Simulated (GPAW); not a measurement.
# Electron bands of KCl

KCl in the cubic space group Fm3̄m, with a = 6.293 Å. These bands were computed with PBE in GPAW (a plane-wave cutoff of 450 eV). Dots are the computed points. Zero is the top of the valence band.

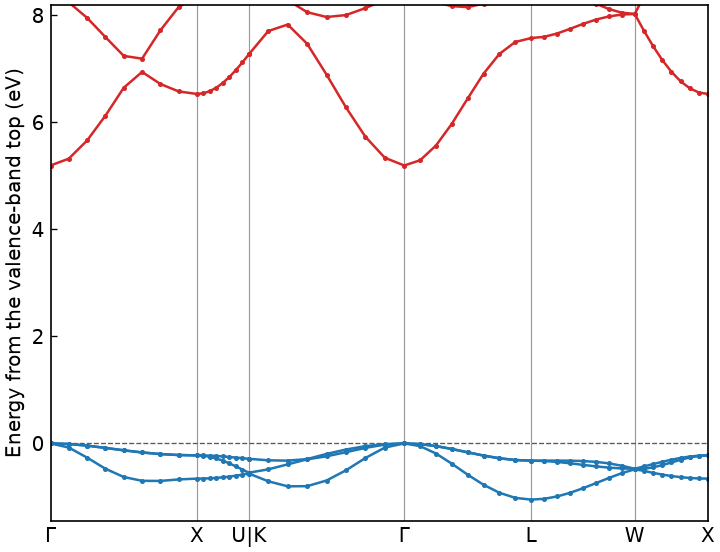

Both band edges lie at Γ on this path. The gap is 5.19 eV and direct on this path, to within 0.01 eV. The uppermost set of filled bands, three in number, spans 1.1 eV on these lines. Gaps from PBE tend to fall short of measured ones, often by a third or more.

```
point  highest filled (eV)  lowest empty (eV)  difference (eV)
    Γ                 0.00               5.19             5.19
    X                −0.22               6.53             6.76
    U                −0.29               7.27             7.56
    K                −0.29               7.27             7.56
    L                −0.32               7.58             7.90
    W                −0.47               8.03             8.50
```

Wall times in the study that this comes from, which may hold more runs than are used here (GPAW, PBE, KCl, 2 atoms, cutoff 450 eV), all on 8 MPI ranks of Arm Neoverse V2, shared host:

| run | k-mesh | wall time |
| --- | --- | --- |
| SCF | 6×6×6 | 4.8 s |
| bands | – | 5.8 s |

Each time is that of one step. Some steps read the files of earlier runs, which need not all be listed here.
